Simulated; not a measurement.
# Structure of CsLiMoO₄

CsLiMoO₄ (space group F4̄3m, No. 216); a = 8.412 Å. Cell and atoms were relaxed with r²SCAN.

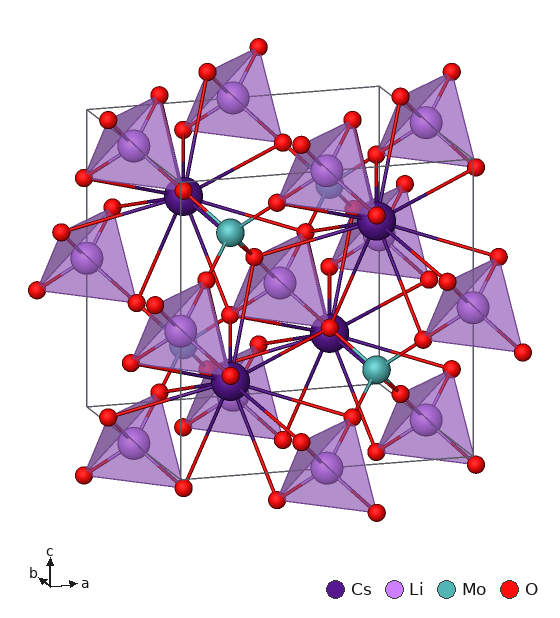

The Li atoms sit inside the shaded polyhedra. The frame is the conventional cell. Atoms beyond the cell are drawn where they complete the neighbours of those inside.

Each Cs has twelve O neighbours, 3.50 Å away. Each Li has four O neighbours, 1.88 Å away, at the corners of a regular tetrahedron. Each Mo has four O neighbours, 1.76 Å away, at the corners of a regular tetrahedron. No two LiO₄ tetrahedra have an atom in common. No two MoO₄ tetrahedra have an atom in common. Each O is bound to three Cs, one Li and one Mo. Taken together, the bonds run through the whole crystal in three dimensions.

With 4 formula units in a cell of 595.2 Å³ the density is 3.35 g/cm³. The run says nothing on whether this crystal structure is the stable one.

The run (cell relaxation, r2SCAN, CsLiMoO4, 7 atoms, k-mesh 4×4×4, cutoff 500 eV) took 11 s on 4 threads of Intel Xeon 6975P-C (Granite Rapids), shared host.
